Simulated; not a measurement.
**Ti$_{9}$C: geometry relaxation (part 1 of 2)**

Ti$_{9}$C (slab, 10 atoms in the cell), computed with DFT PBE, scalar-relativistic, plane waves, PAW, PAW set soft_1, no spin polarisation.

The structure derives from a Materials Project entry. The input holds or restrains some coordinates. Forces given for the steps count only the free coordinates.

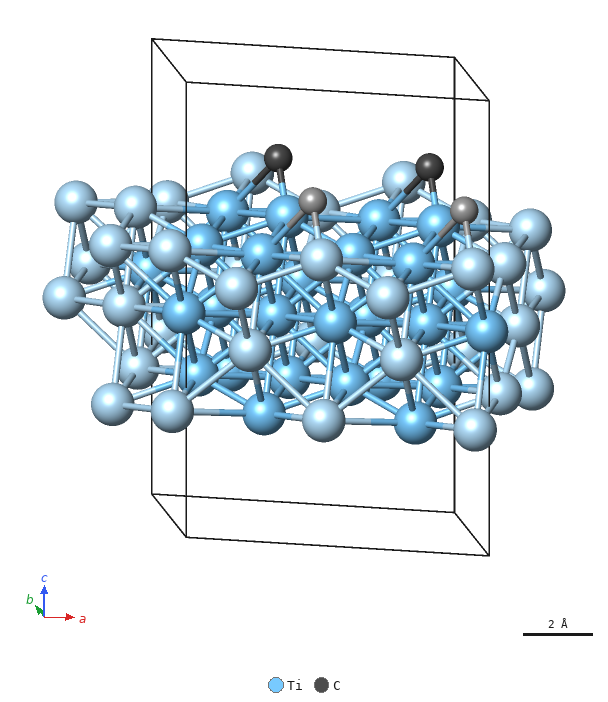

*The input geometry (ball-and-stick view of the 2 × 1 repeat of the cell, with the vacuum cut short, seen slightly off an axis; neighbours outside the cell are drawn fainter). An atom can appear more than once, as a periodic image.*

**Input file**
```yaml
crystal:
  lattice:
    - [4.5793473381, 0.0, 0.0]
    - [-2.289673669, 4.8731803173, 0.0]
    - [0.0, 0.0, 20.8008029151]
  atoms:
    - { symbol: Ti, position: [0.5259511637, 0.0519023274, 0.1923002692] }
    - { symbol: Ti, position: [0.8311413964, 0.6622827928, 0.2107665511] }
    - { symbol: Ti, position: [0.1363316291, 0.2726632583, 0.229232833] }
    - { symbol: Ti, position: [0.3570925601, 0.7141851202, 0.3030979608] }
    - { symbol: Ti, position: [0.6640848043, 0.3281368308, 0.3193552719] }
    - { symbol: Ti, position: [0.9697449181, 0.9393324572, 0.3378269334] }
    - { symbol: Ti, position: [0.1905287662, 0.3816414177, 0.4115069879] }
    - { symbol: Ti, position: [0.5011079475, 0.002559326, 0.4254608491] }
    - { symbol: Ti, position: [0.8026484393, 0.6055378327, 0.4471367261] }
    - { symbol: C, position: [0.8026484393, 0.8555378327, 0.516364823] }
basis:
  ecutwfc: 420
kpoints:
  mp_grid: { grid: [7, 6, 1] }
hamiltonian:
  xc: pbe
  pseudopotentials: { kind: paw, paw: { folder: soft_1 } }
scf:
  occupations: { method: gaussian, width: 0.1 }
output:
  forces: true
  eigenvalues: true
relax:
  adjacent_minimum: "off"
  f_tol: 0.025
  max_steps: 16
  constraints: [{ sites: [0, 1, 2, 3, 4, 5, 6, 7, 8] }, { sites: [9], fix: xy }]
efield:
  axis: 3
  dipole_correction: true
  ramp_width: 0.04
```

Launch command:
```bash
dft run input.yaml --threads 4 --pin off --max-ram 12288MiB --backend cpu --events-out ev --progress --plain --runs-dir out
```

**Log**
```
Engine: dft, aarch64-unknown-linux-gnu
Pseudopotentials: kind: paw
Pseudopotential: Ti, paw, valence charge 12, recommended cutoff 420 eV (normal), [file]
Pseudopotential: C, paw, valence charge 4, recommended cutoff 420 eV (normal), [file]
Functional definition: PBE
  parameter kappa = 0.804
  parameter beta = 0.06672455060314922
  exchange = pbe_x(kappa = kappa, mu = beta*pi^2/3)
  correlation = pbe_c(beta = beta)
Crystal: 10 atoms, lattice volume = 464.190 Å³
Basis set: ecut = 420 eV, 9023 PW (Γ), exchange–correlation on 64×72×288 points (8 copies of the dense FFT grid, shifted against one another)
Bands: 68, of which v1, the nominal top of the filled ones, is band 56 counted from 1 (55 counted from 0)
Symmetry: 1 space group operations
Space group: P1 (ITA 1), of the structure as read, at distance tolerance 7.7e-5 Å
k-points: 22 of 42 (time reversal used)
Non-local potential: Ti, projectors of the file, l = 0: 3, l = 1: 2, l = 2: 3, l = 3: 1
Non-local potential: C, projectors of the file, l = 0: 2, l = 1: 2, l = 2: 1
PAW form: soft (Blöchl's): semilocal exchange-correlation on the pseudo side does not see the compensation charge
PAW one-centre angular grid: Ti, 590 points (default); XC on 64 Gauss nodes
PAW one-centre angular grid: C, 110 points (default); XC on 64 Gauss nodes
Initial density: superposition of atomic densities (neutral atoms: chi_scale 0, normalization atom)
Initial wavefunctions: pseudopotential atomic-orbital guess
Functional: x = pbe(κ = 0.804, μ = 0.2195149727645171), c = pbe(β = 0.06672455060314922)
SCF iter   1: F=—  HF=-22746.894476 eV  |F-HF|=—  |Δ(HF+E_count)|=         —  Δρ=5.58e-2  dr2=9.49e1  ethr=3.10e-3  p=0.000 e·Å  D=2.97e-7 V/Å  ΔV_dip=-0.00 eV  dr2_dipole=1.29e1  V_vac-E_F(+/−)=8.08/8.08 eV  ⟨swp⟩=9.7  Hψ=7172  notcnv=0
efield: sawtooth ramp at fractional position 0.8343 (placed from the atoms, in the widest stretch of the axis that holds none; the zero of the levels goes with the place), width 0.0400; the density the first Hamiltonian is built on has a dipole p = 0.000 e·Å; the dipole correction subtracts the counter field D = 2.97e-7 V/Å, which shifts the + side's vacuum level by -0.00 eV against the − side's; the planar-averaged density in the ramp window peaks in size at 5.3e-7 e/Å³
preconditioner: auto → LDOS  [metal: Δε(μ)=0.030 eV  Ē_g=2.919 eV  σ=0.100 eV  W_gap=0.17  n_scr=80 (ndim 8)  ℏωp=10.9 eV  f_vac=0.535  D(μ)=14.53/eV (n_scr^D=96)  β→1.0]
SCF iter   2: F=—  HF=-22747.748627 eV  |F-HF|=—  |Δ(HF+E_count)|=   8.54e-1  Δρ=7.48e-2  dr2=2.89e2  ethr=3.10e-3  p=-0.891 e·Å  D=-3.47e-1 V/Å  ΔV_dip=7.22 eV  dr2_dipole=1.35e2  V_vac-E_F(+/−)=7.11/-0.12 eV  ⟨swp⟩=13.0  Hψ=7401  notcnv=0  defer=65  recentre
SCF iter   3: F=—  HF=-22739.892481 eV  |F-HF|=—  |Δ(HF+E_count)|=    7.86e0  Δρ=2.23e-2  dr2=1.35e1  ethr=3.10e-3  p=-0.206 e·Å  D=-8.04e-2 V/Å  ΔV_dip=1.67 eV  dr2_dipole=3.14e0  V_vac-E_F(+/−)=7.17/5.51 eV  ⟨swp⟩=11.7  Hψ=7624  notcnv=0  defer=50
SCF iter   4: F=—  HF=-22739.035668 eV  |F-HF|=—  |Δ(HF+E_count)|=   8.57e-1  Δρ=6.99e-3  dr2=1.18e0  ethr=3.10e-3  p=-0.255 e·Å  D=-9.96e-2 V/Å  ΔV_dip=2.07 eV  dr2_dipole=4.11e-1  V_vac-E_F(+/−)=6.57/4.50 eV  ⟨swp⟩=5.7  Hψ=3224  notcnv=0  defer=45
SCF iter   5: F=—  HF=-22739.003913 eV  |F-HF|=—  |Δ(HF+E_count)|=   3.18e-2  Δρ=3.49e-3  dr2=3.68e-1  ethr=1.06e-3  p=-0.285 e·Å  D=-1.11e-1 V/Å  ΔV_dip=2.31 eV  dr2_dipole=1.75e-1  V_vac-E_F(+/−)=6.30/3.99 eV  ⟨swp⟩=2.9  Hψ=2212  notcnv=0  defer=38
SCF iter   6: F=—  HF=-22738.994918 eV  |F-HF|=—  |Δ(HF+E_count)|=   8.99e-3  Δρ=1.21e-3  dr2=1.47e-2  ethr=3.29e-4  p=-0.268 e·Å  D=-1.05e-1 V/Å  ΔV_dip=2.17 eV  dr2_dipole=2.29e-3  V_vac-E_F(+/−)=6.18/4.01 eV  ⟨swp⟩=2.2  Hψ=1812  notcnv=0  defer=38
SCF iter   7: F=—  HF=-22738.997198 eV  |F-HF|=—  |Δ(HF+E_count)|=   2.28e-3  Δρ=7.03e-4  dr2=8.09e-3  ethr=1.31e-5  p=-0.259 e·Å  D=-1.01e-1 V/Å  ΔV_dip=2.10 eV  dr2_dipole=2.30e-3  V_vac-E_F(+/−)=6.16/4.06 eV  ⟨swp⟩=2.1  Hψ=2003  notcnv=0  defer=37
SCF iter   8: F=—  HF=-22738.997297 eV  |F-HF|=—  |Δ(HF+E_count)|=   9.87e-5  Δρ=2.72e-4  dr2=1.37e-3  ethr=7.22e-6  p=-0.256 e·Å  D=-1.00e-1 V/Å  ΔV_dip=2.08 eV  dr2_dipole=5.88e-4  V_vac-E_F(+/−)=6.13/4.05 eV  ⟨swp⟩=2.0  Hψ=1594  notcnv=0  defer=37
SCF iter   9: F=—  HF=-22738.997245 eV  |F-HF|=—  |Δ(HF+E_count)|=   5.19e-5  Δρ=6.98e-5  dr2=4.23e-5  ethr=1.23e-6  p=-0.257 e·Å  D=-1.00e-1 V/Å  ΔV_dip=2.08 eV  dr2_dipole=1.39e-5  V_vac-E_F(+/−)=6.12/4.03 eV  ⟨swp⟩=2.0  Hψ=1897  notcnv=0  defer=37
SCF iter  10: F=—  HF=-22738.997262 eV  |F-HF|=—  |Δ(HF+E_count)|=   1.65e-5  Δρ=3.81e-5  dr2=1.85e-5  ethr=1.40e-8  p=-0.258 e·Å  D=-1.01e-1 V/Å  ΔV_dip=2.09 eV  dr2_dipole=1.43e-6  V_vac-E_F(+/−)=6.11/4.02 eV  ⟨swp⟩=25.3  Hψ=9160  notcnv=0
SCF iter  11: F=-22738.997262 eV  HF=-22738.997263 eV  |F-HF|=5.71e-7  |Δ(HF+E_count)|=   9.62e-7  Δρ=1.42e-5  dr2=1.57e-6  ethr=1.40e-8  p=-0.258 e·Å  D=-1.01e-1 V/Å  ΔV_dip=2.09 eV  dr2_dipole=2.00e-7  V_vac-E_F(+/−)=6.11/4.02 eV  ⟨swp⟩=5.2  Hψ=5014  notcnv=0
SCF 1 converged in 11 iterations: F = -22738.997262 eV  dr2 = 1.57e-6
  greatest PAW one-centre occupation: 0.999 electrons in one spin orbital (limit 2), on the Ti atom at site 4 (counted from 0), in its partial waves of l = 0
relax step   1: F+E_penalty+E_count = -22738.99726198 eV  Δ(F+E_penalty+E_count) = +0.000e0 eV  max|allowed force component| = 2.850e0 eV/Å  Δτ_max = 0.0000 Å  (11 SCF iters, dr2 threshold 1.56e-5 eV, accepted)
Initial density: handed on by an earlier stage of this run
Initial wavefunctions: those handed on with the density
iter 1 solved again at ethr=1.82e-3 eV; its pass at ethr=3.10e-3 eV (dr2=2.03e0 eV) is discarded
SCF iter   1: F=—  HF=-22739.564156 eV  |F-HF|=—  |Δ(HF+E_count)|=         —  Δρ=1.03e-2  dr2=2.25e0  ethr=1.82e-3  p=-0.258 e·Å  D=-1.01e-1 V/Å  ΔV_dip=2.09 eV  dr2_dipole=6.51e-1  V_vac-E_F(+/−)=6.14/4.05 eV  ⟨swp⟩=1.0  Hψ=4464  notcnv=0  defer=47
efield: sawtooth ramp at fractional position 0.8343 (handed on by an earlier solve), width 0.0400; the density the first Hamiltonian is built on has a dipole p = -0.258 e·Å; the dipole correction subtracts the counter field D = -1.01e-1 V/Å, which shifts the + side's vacuum level by +2.09 eV against the − side's; the planar-averaged density in the ramp window peaks in size at 2.9e-6 e/Å³
preconditioner: auto → LDOS  [metal: Δε(μ)=0.003 eV  Ē_g=2.535 eV  σ=0.100 eV  W_gap=0.01  n_scr=80 (ndim 8)  ℏωp=10.9 eV  f_vac=0.555  D(μ)=17.73/eV (n_scr^D=140)  β→1.0]
SCF iter   2: F=—  HF=-22739.477658 eV  |F-HF|=—  |Δ(HF+E_count)|=   8.65e-2  Δρ=6.11e-3  dr2=4.07e-1  ethr=1.82e-3  p=-0.247 e·Å  D=-9.62e-2 V/Å  ΔV_dip=2.00 eV  dr2_dipole=8.97e-2  V_vac-E_F(+/−)=6.01/4.01 eV  ⟨swp⟩=2.2  Hψ=2098  notcnv=0  defer=47
SCF iter   3: F=—  HF=-22739.454310 eV  |F-HF|=—  |Δ(HF+E_count)|=   2.33e-2  Δρ=1.89e-3  dr2=5.87e-2  ethr=3.64e-4  p=-0.246 e·Å  D=-9.57e-2 V/Å  ΔV_dip=1.99 eV  dr2_dipole=1.28e-2  V_vac-E_F(+/−)=6.01/4.02 eV  ⟨swp⟩=2.0  Hψ=2146  notcnv=0  defer=47
SCF iter   4: F=—  HF=-22739.451454 eV  |F-HF|=—  |Δ(HF+E_count)|=   2.86e-3  Δρ=4.21e-4  dr2=2.31e-3  ethr=5.24e-5  p=-0.241 e·Å  D=-9.41e-2 V/Å  ΔV_dip=1.96 eV  dr2_dipole=4.59e-4  V_vac-E_F(+/−)=5.98/4.02 eV  ⟨swp⟩=2.0  Hψ=1940  notcnv=0  defer=51
SCF iter   5: F=—  HF=-22739.451404 eV  |F-HF|=—  |Δ(HF+E_count)|=   5.06e-5  Δρ=1.16e-4  dr2=7.85e-5  ethr=8.93e-8  p=-0.240 e·Å  D=-9.34e-2 V/Å  ΔV_dip=1.94 eV  dr2_dipole=1.27e-6  V_vac-E_F(+/−)=5.96/4.02 eV  ⟨swp⟩=15.5  Hψ=7935  notcnv=0
SCF iter   6: F=-22739.451421 eV  HF=-22739.451430 eV  |F-HF|=8.71e-6  |Δ(HF+E_count)|=   2.58e-5  Δρ=3.32e-5  dr2=1.17e-5  ethr=7.01e-8  p=-0.239 e·Å  D=-9.30e-2 V/Å  ΔV_dip=1.93 eV  dr2_dipole=5.03e-6  V_vac-E_F(+/−)=5.95/4.02 eV  ⟨swp⟩=7.0  Hψ=5488  notcnv=0
SCF 2 converged in 6 iterations: F = -22739.451421 eV  dr2 = 1.17e-5
relax step   2: F+E_penalty+E_count = -22739.45142079 eV  Δ(F+E_penalty+E_count) = -4.542e-1 eV  max|allowed force component| = 1.688e0 eV/Å  Δτ_max = 0.1950 Å  (6 SCF iters, dr2 threshold 1.00e-4 eV, accepted)
iter 1 solved again at ethr=1.47e-3 eV; its pass at ethr=3.10e-3 eV (dr2=1.65e0 eV) is discarded
SCF iter   1: F=—  HF=-22739.735476 eV  |F-HF|=—  |Δ(HF+E_count)|=         —  Δρ=1.05e-2  dr2=1.84e0  ethr=1.47e-3  p=-0.239 e·Å  D=-9.30e-2 V/Å  ΔV_dip=1.93 eV  dr2_dipole=4.13e-1  V_vac-E_F(+/−)=5.98/4.04 eV  ⟨swp⟩=1.0  Hψ=4468  notcnv=0  defer=44
efield: sawtooth ramp at fractional position 0.8343 (handed on by an earlier solve), width 0.0400; the density the first Hamiltonian is built on has a dipole p = -0.239 e·Å; the dipole correction subtracts the counter field D = -9.30e-2 V/Å, which shifts the + side's vacuum level by +1.93 eV against the − side's; the planar-averaged density in the ramp window peaks in size at 2.9e-6 e/Å³
preconditioner: auto → LDOS  [metal: Δε(μ)=0.011 eV  Ē_g=2.583 eV  σ=0.100 eV  W_gap=0.06  n_scr=80 (ndim 8)  ℏωp=10.9 eV  f_vac=0.559  D(μ)=17.10/eV (n_scr^D=128)  β→1.0]
SCF iter   2: F=—  HF=-22739.638848 eV  |F-HF|=—  |Δ(HF+E_count)|=   9.66e-2  Δρ=6.63e-3  dr2=3.55e-1  ethr=1.47e-3  p=-0.211 e·Å  D=-8.22e-2 V/Å  ΔV_dip=1.71 eV  dr2_dipole=4.33e-2  V_vac-E_F(+/−)=5.72/4.01 eV  ⟨swp⟩=2.5  Hψ=2119  notcnv=0  defer=44
SCF iter   3: F=—  HF=-22739.612926 eV  |F-HF|=—  |Δ(HF+E_count)|=   2.59e-2  Δρ=2.08e-3  dr2=5.86e-2  ethr=3.17e-4  p=-0.216 e·Å  D=-8.41e-2 V/Å  ΔV_dip=1.75 eV  dr2_dipole=9.04e-3  V_vac-E_F(+/−)=5.78/4.03 eV  ⟨swp⟩=2.0  Hψ=2792  notcnv=0  defer=44
SCF iter   4: F=—  HF=-22739.609441 eV  |F-HF|=—  |Δ(HF+E_count)|=   3.48e-3  Δρ=4.30e-4  dr2=2.43e-3  ethr=5.23e-5  p=-0.210 e·Å  D=-8.21e-2 V/Å  ΔV_dip=1.71 eV  dr2_dipole=5.21e-4  V_vac-E_F(+/−)=5.73/4.02 eV  ⟨swp⟩=2.0  Hψ=1996  notcnv=0  defer=44
SCF iter   5: F=—  HF=-22739.609387 eV  |F-HF|=—  |Δ(HF+E_count)|=   5.38e-5  Δρ=1.89e-4  dr2=3.08e-4  ethr=2.17e-6  p=-0.209 e·Å  D=-8.14e-2 V/Å  ΔV_dip=1.69 eV  dr2_dipole=1.97e-6  V_vac-E_F(+/−)=5.72/4.02 eV  ⟨swp⟩=2.0  Hψ=1931  notcnv=0  defer=44
SCF iter   6: F=-22739.609405 eV  HF=-22739.609407 eV  |F-HF|=1.88e-6  |Δ(HF+E_count)|=   1.97e-5  Δρ=5.36e-5  dr2=1.84e-5  ethr=8.93e-8  p=-0.208 e·Å  D=-8.10e-2 V/Å  ΔV_dip=1.68 eV  dr2_dipole=1.20e-6  V_vac-E_F(+/−)=5.71/4.02 eV  ⟨swp⟩=14.5  Hψ=6957  notcnv=0
SCF 3 converged in 6 iterations: F = -22739.609405 eV  dr2 = 1.84e-5
relax step   3: F+E_penalty+E_count = -22739.60940495 eV  Δ(F+E_penalty+E_count) = -1.580e-1 eV  max|allowed force component| = 1.635e-1 eV/Å  Δτ_max = 0.1950 Å  (6 SCF iters, dr2 threshold 1.00e-4 eV, accepted)
SCF iter   1: F=—  HF=-22739.611307 eV  |F-HF|=—  |Δ(HF+E_count)|=         —  Δρ=9.37e-4  dr2=1.42e-2  ethr=1.17e-4  p=-0.208 e·Å  D=-8.10e-2 V/Å  ΔV_dip=1.68 eV  dr2_dipole=3.24e-3  V_vac-E_F(+/−)=5.71/4.02 eV  ⟨swp⟩=1.6  Hψ=2002  notcnv=0  defer=1
efield: sawtooth ramp at fractional position 0.8343 (handed on by an earlier solve), width 0.0400; the density the first Hamiltonian is built on has a dipole p = -0.208 e·Å; the dipole correction subtracts the counter field D = -8.10e-2 V/Å, which shifts the + side's vacuum level by +1.68 eV against the − side's; the planar-averaged density in the ramp window peaks in size at 2.9e-6 e/Å³
preconditioner: auto → LDOS  [metal: Δε(μ)=0.018 eV  Ē_g=2.538 eV  σ=0.100 eV  W_gap=0.10  n_scr=80 (ndim 8)  ℏωp=10.9 eV  f_vac=0.560  D(μ)=16.56/eV (n_scr^D=126)  β→1.0]
SCF iter   2: F=—  HF=-22739.610456 eV  |F-HF|=—  |Δ(HF+E_count)|=   8.51e-4  Δρ=4.70e-4  dr2=1.16e-3  ethr=1.27e-5  p=-0.210 e·Å  D=-8.17e-2 V/Å  ΔV_dip=1.70 eV  dr2_dipole=1.08e-5  V_vac-E_F(+/−)=5.72/4.02 eV  ⟨swp⟩=2.0  Hψ=2093  notcnv=0  defer=1
SCF iter   3: F=—  HF=-22739.610714 eV  |F-HF|=—  |Δ(HF+E_count)|=   2.58e-4  Δρ=2.03e-4  dr2=4.65e-4  ethr=1.03e-6  p=-0.209 e·Å  D=-8.16e-2 V/Å  ΔV_dip=1.70 eV  dr2_dipole=4.67e-5  V_vac-E_F(+/−)=5.72/4.02 eV  ⟨swp⟩=2.1  Hψ=2529  notcnv=0  defer=1
SCF iter   4: F=—  HF=-22739.610690 eV  |F-HF|=—  |Δ(HF+E_count)|=   2.45e-5  Δρ=5.17e-5  dr2=2.65e-5  ethr=4.15e-7  p=-0.210 e·Å  D=-8.18e-2 V/Å  ΔV_dip=1.70 eV  dr2_dipole=2.89e-6  V_vac-E_F(+/−)=5.73/4.02 eV  ⟨swp⟩=2.0  Hψ=1848  notcnv=0  defer=1
SCF iter   5: F=—  HF=-22739.610689 eV  |F-HF|=—  |Δ(HF+E_count)|=   1.27e-6  Δρ=2.12e-5  dr2=4.71e-6  ethr=2.37e-8  p=-0.210 e·Å  D=-8.19e-2 V/Å  ΔV_dip=1.70 eV  dr2_dipole=1.36e-7  V_vac-E_F(+/−)=5.73/4.02 eV  ⟨swp⟩=2.0  Hψ=1933  notcnv=0  defer=1
SCF iter   6: F=-22739.610689 eV  HF=-22739.610690 eV  |F-HF|=9.04e-8  |Δ(HF+E_count)|=   8.91e-7  Δρ=6.41e-6  dr2=3.42e-7  ethr=1.49e-9  p=-0.210 e·Å  D=-8.20e-2 V/Å  ΔV_dip=1.70 eV  dr2_dipole=2.14e-9  V_vac-E_F(+/−)=5.73/4.02 eV  ⟨swp⟩=12.1  Hψ=5843  notcnv=0
SCF 4 converged in 6 iterations: F = -22739.610689 eV  dr2 = 3.42e-7
relax step   4: F+E_penalty+E_count = -22739.61068944 eV  Δ(F+E_penalty+E_count) = -1.284e-3 eV  max|allowed force component| = 1.122e-2 eV/Å  Δτ_max = 0.0165 Å  (6 SCF iters, dr2 threshold 1.67e-6 eV, accepted)
iter 1 solved again at ethr=3.03e-10 eV; its pass at ethr=3.10e-3 eV (dr2=3.40e-7 eV) is discarded
SCF iter   1: F=—  HF=-22739.610707 eV  |F-HF|=—  |Δ(HF+E_count)|=         —  Δρ=6.40e-6  dr2=3.39e-7  ethr=3.03e-10  p=-0.210 e·Å  D=-8.20e-2 V/Å  ΔV_dip=1.70 eV  dr2_dipole=1.57e-9  V_vac-E_F(+/−)=5.73/4.02 eV  ⟨swp⟩=1.2  Hψ=3656  notcnv=0
efield: sawtooth ramp at fractional position 0.8343 (handed on by an earlier solve), width 0.0400; the density the first Hamiltonian is built on has a dipole p = -0.210 e·Å; the dipole correction subtracts the counter field D = -8.20e-2 V/Å, which shifts the + side's vacuum level by +1.70 eV against the − side's; the planar-averaged density in the ramp window peaks in size at 2.9e-6 e/Å³
preconditioner: auto → LDOS  [metal: Δε(μ)=0.017 eV  Ē_g=2.540 eV  σ=0.100 eV  W_gap=0.10  n_scr=80 (ndim 8)  ℏωp=10.9 eV  f_vac=0.560  D(μ)=16.62/eV (n_scr^D=126)  β→1.0]
SCF iter   2: F=—  HF=-22739.610690 eV  |F-HF|=—  |Δ(HF+E_count)|=   1.70e-5  Δρ=5.05e-6  dr2=1.87e-7  ethr=3.03e-10  p=-0.210 e·Å  D=-8.20e-2 V/Å  ΔV_dip=1.70 eV  dr2_dipole=6.89e-10  V_vac-E_F(+/−)=5.73/4.02 eV  ⟨swp⟩=2.8  Hψ=2755  notcnv=0
SCF iter   3: F=-22739.610690 eV  HF=-22739.610690 eV  |F-HF|=6.46e-9  |Δ(HF+E_count)|=   2.54e-8  Δρ=1.50e-6  dr2=2.22e-8  ethr=8.93e-11  p=-0.210 e·Å  D=-8.20e-2 V/Å  ΔV_dip=1.70 eV  dr2_dipole=1.27e-9  V_vac-E_F(+/−)=5.73/4.02 eV  ⟨swp⟩=3.0  Hψ=5168  notcnv=0
SCF 5 converged in 3 iterations: F = -22739.610690 eV  dr2 = 2.22e-8
relax step   5: F+E_penalty+E_count = -22739.61068967 eV  Δ(F+E_penalty+E_count) = -2.258e-7 eV  max|allowed force component| = 1.165e-2 eV/Å  Δτ_max = 0.0000 Å  (3 SCF iters, accepted)
```

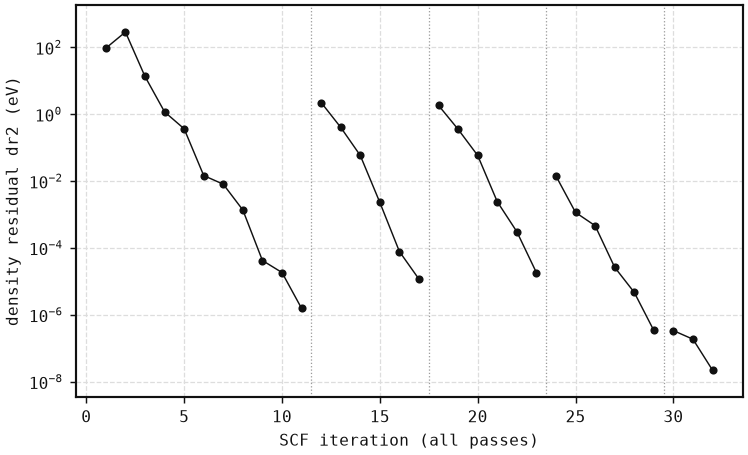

*Convergence of the self-consistent field: density residual dr2 against the SCF iteration. The dotted lines part the SCF passes of the relaxation: geometry steps, rejected trials and re-solves on a re-selected basis.*

The 5 passes take 3 to 11 iterations each, 32 in all.

Cost: the PBE relaxation behind this (10 atoms in its input) took 1.7 min on 4 threads of Arm Neoverse V2, with a peak memory of 1.1 GiB. The host was shared, and the program was a development build.
